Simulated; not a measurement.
# CH3+ (triplet): correlated methods under varied settings

What do other methods and options give for CH3+ (triplet) at this geometry, and how long do they take?

Method: the settings change from run to run; program: unnamed code, Gaussian basis.

15 further runs of the same task are left out: 5 that didn't finish, 10 set aside as unsound or not needed. Runs told in other sessions of the task aren't counted.

### 1 What is computed

The geometry is a PBE0/def2-TZVP stationary point (not a proven minimum) of the parent state, kept for this charge and spin.

4 atoms, charge 1, spin multiplicity 3.

Atoms are counted from 1 here; the program's logs count them from 0.

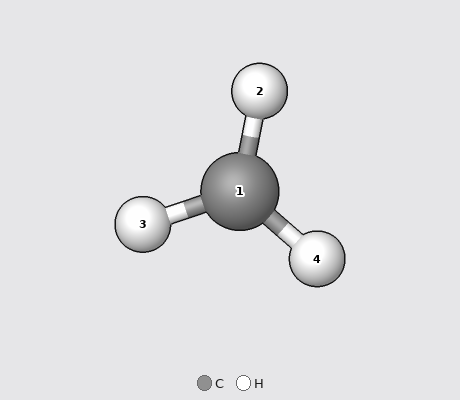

The structure; carbon grey, hydrogen white; atoms are numbered from 1 in the order of the file.

### 2 MRCISD+Q(relaxed)(6,6)/6-31G*

in.yaml

```yaml
crystal:
  periodic: [false, false, false]
  atoms:
    - {symbol: C, position_ang: [0.000000, 0.000000, 0.000000]}
    - {symbol: H, position_ang: [1.079931, 0.014026, -0.000321]}
    - {symbol: H, position_ang: [-0.552113, 0.928231, -0.002734]}
    - {symbol: H, position_ang: [-0.527818, -0.942256, 0.003055]}
basis:
  gaussian: {orbitals: "6-31G*"}
total_charge: 1
magnetization: {spin_polarized: false, initial_magnetization: 2}
correlation: {method: fic_mrcisd_q_relaxed, electrons: all, active_space: {window: {electrons: 6, orbitals: 6}}}
scf: {lower_state_search: off}
```

Launch:

```
> dft run in.yaml --threads 1 --pin off --events-out ev --progress --plain --max-ram 2393MiB
```

Standard output, cut to the lines that bear on the results:

```text
Functional definition: HF
  name "HF"
  cite "Fock, Z. Phys. 61, 126 (1930) doi:10.1007/BF01340294"
  parent pbe
[...]
238 factors; integrals over basis functions are off by at most 8.3e-4 eV
[...]
mean field -1062.24271962 eV, -39.0366999320 hartree, gradient 1.4e-6 eV, S^2 2.000000; 0 other end points of the search recorded, 0 dependent functions left out
reference -1062.24271962 eV, -39.0366999320 hartree; 5, 3 occupied and 16, 18 virtual orbitals, 238 factors
state -1063.35885376 eV, -39.0777171050 hartree
contracted CI cycle   1: correlation 0.00000000 eV, 0.0000000000 hartree, residual 1.53e1 eV
contracted CI cycle   2: correlation -2.06031964 eV, -0.0757153503 hartree, residual 2.79e0 eV
contracted CI cycle   3: correlation -2.15658149 eV, -0.0792529080 hartree, residual 9.30e-1 eV
contracted CI cycle   4: correlation -2.16891055 eV, -0.0797059925 hartree, residual 4.04e-1 eV
contracted CI cycle   5: correlation -2.17158030 eV, -0.0798041040 hartree, residual 1.58e-1 eV
contracted CI cycle   6: correlation -2.17196938 eV, -0.0798184027 hartree, residual 5.74e-2 eV
contracted CI cycle   7: correlation -2.17200755 eV, -0.0798198054 hartree, residual 1.64e-2 eV
contracted CI cycle   8: correlation -2.17201071 eV, -0.0798199214 hartree, residual 4.92e-3 eV
contracted CI cycle   9: correlation -2.17201100 eV, -0.0798199319 hartree, residual 1.41e-3 eV
contracted CI cycle  10: correlation -2.17201102 eV, -0.0798199329 hartree, residual 4.55e-4 eV
state -1063.35885376 eV, -39.0777171050 hartree; corrected -1065.59776530 eV, -39.1599955865 hartree
Total energy: -1065.59776530 eV, -39.1599955865 hartree
Checks for a lower state left out: stability, starts, cluster_reference, orbital_swaps, neighbouring_geometries, increment
```

It took 1.1 s on 1 thread of Arm Neoverse V1, shared host.

From the report: 200 determinants; active occupations 1.98, 1.97, 1.00, 1.00, 0.02, 0.02.

### 3 HF (UHF)/6-31G

in.yaml

```yaml
crystal:
  periodic: [false, false, false]
  atoms:
    - {symbol: C, position_ang: [0.000000, 0.000000, 0.000000]}
    - {symbol: H, position_ang: [1.079931, 0.014026, -0.000321]}
    - {symbol: H, position_ang: [-0.552113, 0.928231, -0.002734]}
    - {symbol: H, position_ang: [-0.527818, -0.942256, 0.003055]}
basis:
  gaussian: {orbitals: 6-31G}
total_charge: 1
magnetization: {spin_polarized: true, initial_magnetization: 2}
hamiltonian: {xc: hf}
output: {forces: true, orbitals: {seedname: orbitals}}
```

The command is unchanged.

Standard output, cut to the lines that bear on the results:

```text
Functional definition: HF
  name "HF"
  cite "Fock, Z. Phys. 61, 126 (1930) doi:10.1007/BF01340294"
  parent pbe
[...]
223 factors; integrals over basis functions are off by at most 2.9e-4 eV
[...]
mean field -1062.07225480 eV, -39.0304354654 hartree, gradient 3.1e-8 eV, S^2 2.007030; 6 other end points of the search recorded, 0 dependent functions left out
[...]
reference -1062.07225480 eV, -39.0304354654 hartree; 5, 3 occupied and 10, 12 virtual orbitals, 223 factors
WARN: the results are in doubt because the forces break the atoms' symmetry
Total energy: -1062.07225480 eV, -39.0304354654 hartree
Atom 0 at     0.000000     0.000000     0.000000 Å, force     4.262802    -7.166891     0.021109 eV/Å
Atom 1 at     1.079931     0.014026    -0.000321 Å, force     0.690817     2.365450    -0.007506 eV/Å
Atom 2 at    -0.552113     0.928231    -0.002734 Å, force    -2.545325     4.279327    -0.012604 eV/Å
Atom 3 at    -0.527818    -0.942256     0.003055 Å, force    -2.408293     0.522114    -0.000999 eV/Å
Dipole moment:    -0.095138     0.159952    -0.000471 e Å
In doubt: the forces break the atoms' symmetry
```

Run time: 0.15 s. Hardware: 1 thread of Arm Neoverse V1, shared host.

From the report: ⟨S²⟩ of the determinant 2.007 (pure triplet: 2.00). Mind the lines of doubt at the end of the log.

### 4 BCCD on ROHF/6-31G

in.yaml: that of step 3 with these lines changed.

```diff
@@ -10,4 +10,7 @@
 total_charge: 1
-magnetization: {spin_polarized: true, initial_magnetization: 2}
-hamiltonian: {xc: hf}
-output: {forces: true, orbitals: {seedname: orbitals}}
+magnetization: {spin_polarized: false, initial_magnetization: 2}
+hamiltonian: {pseudopotentials: {relativity: scalar}}
+correlation: {method: bccd, electrons: outside_noble_gas}
+accuracy: high
+scf: {omitted_lower_state_checks: [cluster_reference]}
+output: {forces: true}
```

Same command.

Standard output, cut to the lines that bear on the results:

```text
Functional definition: HF
  name "HF"
  cite "Fock, Z. Phys. 61, 126 (1930) doi:10.1007/BF01340294"
  parent pbe
[...]
348 factors; integrals over basis functions are off by at most 1.2e-8 eV
[...]
mean field -1062.37481545 eV, -39.0415543644 hartree, gradient 8.4e-9 eV, S^2 2.000000; 7 other end points of the search recorded, 0 dependent functions left out
1 core orbitals not correlated: weight in the atoms' cores, before any rotation towards them, 1.000 or more for the frozen orbitals, at most 0.000 for the correlated occupied ones
reference -1062.37481545 eV, -39.0415543644 hartree; 4, 2 occupied and 10, 12 virtual orbitals, 348 factors
second order -1.55066954 eV of doubles, -0.05264198 eV of singles
cycle   1  -1.94213952 eV  change   -3.4e-1 eV  update   4.1e-2
[...]
cycle  28  -2.09685883 eV  change  -1.3e-10 eV  update  1.3e-10
[...]
WARN: the results are in doubt because the forces break the atoms' symmetry
Total energy: -1064.47167428 eV, -39.1186125050 hartree
Relativity: scalar
Atom 0 at     0.000000     0.000000     0.000000 Å, force     3.653930    -6.147658     0.018108 eV/Å
Atom 1 at     1.079931     0.014026    -0.000321 Å, force     1.504980     2.241099    -0.007330 eV/Å
Atom 2 at    -0.552113     0.928231    -0.002734 Å, force    -2.472552     4.158576    -0.012249 eV/Å
Atom 3 at    -0.527818    -0.942256     0.003055 Å, force    -2.686358    -0.252017     0.001471 eV/Å
Dipole moment:    -0.082220     0.138333    -0.000407 e Å
In doubt: the forces break the atoms' symmetry
Checks for a lower state left out: cluster_reference
```

Wall time 0.57 s (1 thread of Arm Neoverse V1, shared host).

From the report: correlation -2.0969 eV; largest double amplitude 0.05. Mind the lines of doubt at the end of the log.

### 5 CASSCF(2,8)/def2-SVP

in.yaml

```yaml
crystal:
  periodic: [false, false, false]
  atoms:
    - {symbol: C, position_ang: [0.000000, 0.000000, 0.000000]}
    - {symbol: H, position_ang: [1.079931, 0.014026, -0.000321]}
    - {symbol: H, position_ang: [-0.552113, 0.928231, -0.002734]}
    - {symbol: H, position_ang: [-0.527818, -0.942256, 0.003055]}
basis:
  gaussian: {orbitals: def2-SVP}
total_charge: 1
magnetization: {spin_polarized: false, initial_magnetization: 2}
correlation: {active_space: {window: {electrons: 2, orbitals: 8}}}
output: {forces: true}
```

Same command.

Standard output, cut to the lines that bear on the results:

```text
Functional definition: HF
  name "HF"
  cite "Fock, Z. Phys. 61, 126 (1930) doi:10.1007/BF01340294"
  parent pbe
[...]
306 factors; integrals over basis functions are off by at most 1.3e-3 eV
[...]
mean field -1061.61748168 eV, -39.0137228614 hartree, gradient 2.3e-6 eV, S^2 2.000000; 8 other end points of the search recorded, 0 dependent functions left out
reference -1061.61748168 eV, -39.0137228614 hartree; 5, 3 occupied and 24, 26 virtual orbitals, 306 factors
state -1061.79321947 eV, -39.0201811061 hartree
[...]
WARN: the results are in doubt because the forces break the atoms' symmetry
Total energy: -1061.79321947 eV, -39.0201811061 hartree
Atom 0 at     0.000000     0.000000     0.000000 Å, force     4.124033     7.362212    -0.023870 eV/Å
Atom 1 at     1.079931     0.014026    -0.000321 Å, force     1.037133    -2.191525     0.006523 eV/Å
Atom 2 at    -0.552113     0.928231    -0.002734 Å, force    -2.410537    -0.260285     0.001426 eV/Å
Atom 3 at    -0.527818    -0.942256     0.003055 Å, force    -2.750629    -4.910402     0.015921 eV/Å
Dipole moment:    -0.104220    -0.186053     0.000603 e Å
In doubt: the forces break the atoms' symmetry
```

Run time: 1.9 s. Hardware: 1 thread of Arm Neoverse V1, shared host.

From the report: 64 determinants; active occupations 1.00, 1.00, 0.00, 0.00, 0.00, 0.00, 0.00, 0.00. Mind the lines of doubt at the end of the log.

### 6 BCCD(T) on ROHF/aug-cc-pVDZ

in.yaml: that of step 5 with these lines changed.

```diff
@@ -8,6 +8,7 @@
 basis:
-  gaussian: {orbitals: def2-SVP}
+  gaussian: {orbitals: aug-cc-pVDZ}
 total_charge: 1
 magnetization: {spin_polarized: false, initial_magnetization: 2}
-correlation: {active_space: {window: {electrons: 2, orbitals: 8}}}
-output: {forces: true}
+correlation: {method: bccd_t, electrons: outside_noble_gas}
+accuracy: high
+scf: {lower_state_search: off}
```

Same command.

Standard output, cut to the lines that bear on the results:

```text
Functional definition: HF
  name "HF"
  cite "Fock, Z. Phys. 61, 126 (1930) doi:10.1007/BF01340294"
  parent pbe
[...]
936 factors; integrals over basis functions are off by at most 3.1e-9 eV
[...]
mean field -1062.48679244 eV, -39.0456694429 hartree, gradient 2.1e-8 eV, S^2 2.000000; 0 other end points of the search recorded, 0 dependent functions left out
1 core orbitals not correlated: weight in the atoms' cores, before any rotation towards them, 1.000 or more for the frozen orbitals, at most 0.000 for the correlated occupied ones
reference -1062.48679244 eV, -39.0456694429 hartree; 4, 2 occupied and 45, 47 virtual orbitals, 936 factors
second order -2.84548867 eV of doubles, -0.10580615 eV of singles
cycle   1  -3.41252324 eV  change   -4.6e-1 eV  update   4.1e-2
[...]
cycle  20  -3.55374477 eV  change   6.7e-11 eV  update  4.8e-10
perturbative correction -0.06964900 eV, -0.0025595537 hartree
Total energy: -1066.11018622 eV, -39.1788267081 hartree
Checks for a lower state left out: stability, starts, cluster_reference, orbital_swaps, neighbouring_geometries, increment
```

Wall time 2.5 s (1 thread of Arm Neoverse V1, shared host); peak memory 0.26 GiB.

From the report: correlation -3.6234 eV; largest double amplitude 0.03.

### 7 BCCD(T) on ROHF/6-31G

in.yaml: that of step 6 with these lines changed.

```diff
@@ -8,7 +8,6 @@
 basis:
-  gaussian: {orbitals: aug-cc-pVDZ}
+  gaussian: {orbitals: 6-31G}
 total_charge: 1
 magnetization: {spin_polarized: false, initial_magnetization: 2}
-correlation: {method: bccd_t, electrons: outside_noble_gas}
-accuracy: high
-scf: {lower_state_search: off}
+correlation: {method: bccd_t, electrons: all, diis_vectors: 2}
+output: {forces: true}
```

Launched as before.

Standard output, cut to the lines that bear on the results:

```text
Functional definition: HF
  name "HF"
  cite "Fock, Z. Phys. 61, 126 (1930) doi:10.1007/BF01340294"
  parent pbe
[...]
223 factors; integrals over basis functions are off by at most 2.9e-4 eV
[...]
mean field -1061.98801567 eV, -39.0273397345 hartree, gradient 4.8e-6 eV, S^2 2.000000; 9 other end points of the search recorded, 0 dependent functions left out
[...]
determinant -1061.98801567 eV, -39.0273397345 hartree, with singles and doubles -1064.11538818 eV, -39.1055192324 hartree
determinant -1061.94125927 eV, -39.0256214687 hartree, with singles and doubles -1064.11580786 eV, -39.1055346552 hartree
determinant -1061.98801567 eV, -39.0273397345 hartree, with singles and doubles -1064.11554822 eV, -39.1055251136 hartree
determinant -1061.94125927 eV, -39.0256214687 hartree, with singles and doubles -1064.11602447 eV, -39.1055426157 hartree
reference -1061.94125927 eV, -39.0256214687 hartree; 5, 3 occupied and 10, 12 virtual orbitals, 223 factors
second order -1.60955610 eV of doubles, -0.07114367 eV of singles
cycle   1  -2.17673932 eV  change   -2.0e-3 eV  update   2.5e-3
[...]
cycle   9  -2.17558294 eV  change    2.8e-7 eV  update   3.4e-7
perturbative correction -0.02183318 eV, -0.0008023547 hartree
[...]
WARN: the results are in doubt because the forces break the atoms' symmetry
Total energy: -1064.13867540 eV, -39.1063750217 hartree
Atom 0 at     0.000000     0.000000     0.000000 Å, force    -3.477746    -6.208395     0.020129 eV/Å
Atom 1 at     1.079931     0.014026    -0.000321 Å, force     3.711811     2.265374    -0.007973 eV/Å
Atom 2 at    -0.552113     0.928231    -0.002734 Å, force    -0.006953     4.348469    -0.013471 eV/Å
Atom 3 at    -0.527818    -0.942256     0.003055 Å, force    -0.227112    -0.405449     0.001315 eV/Å
Dipole moment:     0.078167     0.139543    -0.000452 e Å
In doubt: the forces break the atoms' symmetry
```

It took 0.72 s on 1 thread of Arm Neoverse V1, shared host.

From the report: correlation -2.1974 eV; largest double amplitude 0.05. The program marks this result as in doubt; its last lines say why.

### 8 NEVPT4(SD)(4,3)/6-31G

in.yaml: that of step 7 with these lines changed.

```diff
@@ -8,6 +8,5 @@
 basis:
-  gaussian: {orbitals: 6-31G}
+  gaussian: {orbitals: 6-31G, fitting: {mean_field: def2-universal-jkfit}}
 total_charge: 1
 magnetization: {spin_polarized: false, initial_magnetization: 2}
-correlation: {method: bccd_t, electrons: all, diis_vectors: 2}
-output: {forces: true}
+correlation: {method: fic_nevpt4_sd, electrons: all, active_space: {window: {electrons: 4, orbitals: 3}}}
```

The command is unchanged.

Standard output, cut to the lines that bear on the results:

```text
Functional definition: HF
  name "HF"
  cite "Fock, Z. Phys. 61, 126 (1930) doi:10.1007/BF01340294"
  parent pbe
[...]
129 factors; integrals over basis functions are off by at most 4.3e-2 eV
[...]
mean field -1061.98817066 eV, -39.0273454303 hartree, gradient 7.0e-7 eV, S^2 2.000000; 8 other end points of the search recorded, 0 dependent functions left out
reference -1061.98817066 eV, -39.0273454303 hartree; 5, 3 occupied and 10, 12 virtual orbitals, 129 factors
state -1061.98817069 eV, -39.0273454315 hartree
state -1061.98817069 eV, -39.0273454315 hartree; corrected -1064.07365799 eV, -39.1039856760 hartree
the orbitals are reached from a further start. From the first start the search ends at -1061.98817066 eV, -39.0273454303 hartree
WARN: 1 active orbitals are nearly empty or full. The corrections depend on them more than the energy does, and are more stable in an active space without them
Total energy: -1064.07365799 eV, -39.1039856760 hartree
```

Run time: 0.33 s. Hardware: 1 thread of Arm Neoverse V1, shared host.

From the report: 4 determinants; active occupations 2.00, 1.00, 1.00. The report marks this result as in doubt.

### 9 MRCISD+Q(relaxed)(4,8)/6-31G*

in.yaml

```yaml
crystal:
  periodic: [false, false, false]
  atoms:
    - {symbol: C, position_ang: [0.000000, 0.000000, 0.000000]}
    - {symbol: H, position_ang: [1.079931, 0.014026, -0.000321]}
    - {symbol: H, position_ang: [-0.552113, 0.928231, -0.002734]}
    - {symbol: H, position_ang: [-0.527818, -0.942256, 0.003055]}
basis:
  gaussian: {orbitals: "6-31G*"}
total_charge: 1
magnetization: {spin_polarized: false, initial_magnetization: 2}
correlation: {method: fic_mrcisd_q_relaxed, electrons: outside_noble_gas, active_space: {window: {electrons: 4, orbitals: 8}}}
accuracy: high
```

The command is unchanged.

Standard output, cut to the lines that bear on the results:

```text
Functional definition: HF
  name "HF"
  cite "Fock, Z. Phys. 61, 126 (1930) doi:10.1007/BF01340294"
  parent pbe
[...]
420 factors; integrals over basis functions are off by at most 2.7e-9 eV
[...]
mean field -1062.30529038 eV, -39.0389993649 hartree, gradient 2.7e-8 eV, S^2 2.000000; 7 other end points of the search recorded, 0 dependent functions left out
reference -1062.30529038 eV, -39.0389993649 hartree; 5, 3 occupied and 16, 18 virtual orbitals, 420 factors
state -1063.49167710 eV, -39.0825982728 hartree
contracted CI cycle   1: correlation -0.00000000 eV, -0.0000000000 hartree, residual 1.22e1 eV
contracted CI cycle   2: correlation -1.85202919 eV, -0.0680608175 hartree, residual 2.43e0 eV
contracted CI cycle   3: correlation -1.92919581 eV, -0.0708966384 hartree, residual 7.27e-1 eV
contracted CI cycle   4: correlation -1.93639785 eV, -0.0711613085 hartree, residual 2.70e-1 eV
[...]
contracted CI cycle  12: correlation -1.95236673 eV, -0.0717481540 hartree, residual 1.51e-4 eV
contracted CI cycle  13: correlation -1.95236673 eV, -0.0717481541 hartree, residual 1.77e-4 eV
contracted CI cycle  14: correlation -1.95236673 eV, -0.0717481541 hartree, residual 2.32e-4 eV
contracted CI cycle  15: correlation -1.95236674 eV, -0.0717481542 hartree, residual 1.59e-4 eV
contracted CI cycle  16: correlation -1.95236674 eV, -0.0717481542 hartree, residual 6.31e-5 eV
contracted CI cycle  17: correlation -1.95236674 eV, -0.0717481542 hartree, residual 2.17e-5 eV
contracted CI cycle  18: correlation -1.95236674 eV, -0.0717481542 hartree, residual 7.05e-6 eV
state -1063.47734887 eV, -39.0820717200 hartree; corrected -1065.49034833 eV, -39.1560480858 hartree
state -1063.49167710 eV, -39.0825982728 hartree; corrected -1065.49047840 eV, -39.1560528659 hartree
the orbitals are reached from a further start. From the first start the search ends at -1063.47726699 eV, -39.0820687112 hartree
Total energy: -1065.49047840 eV, -39.1560528659 hartree
```

It took 9.5 s on 1 thread of Arm Neoverse V1, shared host.

From the report: 198 determinants; active occupations 1.97, 1.00, 1.00, 0.02, 0.01, 0.00, 0.00, 0.00.

### 10 CCSDT(Q)/B on UHF/6-31G

in.yaml

```yaml
crystal:
  periodic: [false, false, false]
  atoms:
    - {symbol: C, position_ang: [0.000000, 0.000000, 0.000000]}
    - {symbol: H, position_ang: [1.079931, 0.014026, -0.000321]}
    - {symbol: H, position_ang: [-0.552113, 0.928231, -0.002734]}
    - {symbol: H, position_ang: [-0.527818, -0.942256, 0.003055]}
basis:
  gaussian: {orbitals: 6-31G}
total_charge: 1
magnetization: {spin_polarized: true, initial_magnetization: 2}
correlation: {method: ccsdt_q_b, electrons: outside_noble_gas}
scf: {omitted_lower_state_checks: [cluster_reference]}
output: {forces: true}
```

Launched as before.

Standard output, cut to the lines that bear on the results:

```text
Functional definition: HF
  name "HF"
  cite "Fock, Z. Phys. 61, 126 (1930) doi:10.1007/BF01340294"
  parent pbe
[...]
336 factors; integrals over basis functions are off by at most 9.0e-8 eV
[...]
mean field -1062.07225559 eV, -39.0304354944 hartree, gradient 1.6e-6 eV, S^2 2.007030; 8 other end points of the search recorded, 0 dependent functions left out
1 core orbitals not correlated: weight in the atoms' cores, before any rotation towards them, 1.000 or more for the frozen orbitals, at most 0.000 for the correlated occupied ones
reference -1062.07225559 eV, -39.0304354944 hartree; 4, 2 occupied and 10, 12 virtual orbitals, 336 factors
second order -1.53257579 eV of doubles, -0.00000000 eV of singles
cycle   1  -1.85296082 eV  change   -3.2e-1 eV  update   4.1e-2
[...]
cycle  15  -2.04237529 eV  change   -2.4e-8 eV  update   1.7e-8
perturbative correction -0.00121565 eV, -0.0000446743 hartree
[...]
the multipliers restart with 30 DIIS vectors
WARN: the results are in doubt because the forces break the atoms' symmetry
Total energy: -1064.11584653 eV, -39.1055360763 hartree
Atom 0 at     0.000000     0.000000     0.000000 Å, force     3.638699    -6.117616     0.018019 eV/Å
Atom 1 at     1.079931     0.014026    -0.000321 Å, force     1.540038     2.237471    -0.007328 eV/Å
Atom 2 at    -0.552113     0.928231    -0.002734 Å, force    -2.477532     4.165345    -0.012269 eV/Å
Atom 3 at    -0.527818    -0.942256     0.003055 Å, force    -2.701206    -0.285199     0.001578 eV/Å
Dipole moment:    -0.081792     0.137513    -0.000405 e Å
In doubt: the forces break the atoms' symmetry
Checks for a lower state left out: cluster_reference
```

Run time: 16 s. Hardware: 1 thread of Arm Neoverse V1, shared host.

From the report: ⟨S²⟩ of the determinant 2.007 (pure triplet: 2.00); correlation -2.0436 eV; T1 0.012; largest double amplitude 0.05. The program marks this result as in doubt; its last lines say why.

### 11 All runs side by side

Where basis and cores are those of an earlier FCI/6-31G run (-1064.1151 eV), and the records show the same count of frozen orbitals and kind of state, the miss against it is given; a blank cell means that this couldn't be shown. † marks a result that the program doubts.

```tsv
level	correlated	functions	energy (eV)	from FCI (meV)	time
MRCISD+Q(relaxed)(6,6)/6-31G*	all	21	-1065.5978		1.1 s
HF (UHF)/6-31G †		15	-1062.0723	2042.8	0.15 s
BCCD on ROHF/6-31G (relativity set) †	outside noble gas	15	-1064.4717		0.57 s
CASSCF(2,8)/def2-SVP †		29	-1061.7932		1.9 s
BCCD(T) on ROHF/aug-cc-pVDZ	outside noble gas	50	-1066.1102		2.5 s
BCCD(T) on ROHF/6-31G †	all	15	-1064.1387		0.72 s
NEVPT4(SD)(4,3)/6-31G †	all	15	-1064.0737		0.33 s
MRCISD+Q(relaxed)(4,8)/6-31G*	outside noble gas	21	-1065.4905		9.5 s
CCSDT(Q)/B on UHF/6-31G †	outside noble gas	15	-1064.1158	-0.8	16 s
```

### 12 What came out

| quantity | value |
| --- | --- |
| runs | 9 |
| quickest | HF (UHF)/6-31G †, 0.15 s |
| slowest | CCSDT(Q)/B on UHF/6-31G †, 16 s |

What this shows: Total energies in different bases, with other cores or another treatment of relativity can't be set against each other. CCSDT(Q)/B on UHF/6-31G † took 103 times as long as HF (UHF)/6-31G †; the jobs differ in more than the method. Hartree-Fock, CASSCF and CASCI lack dynamic correlation by design.
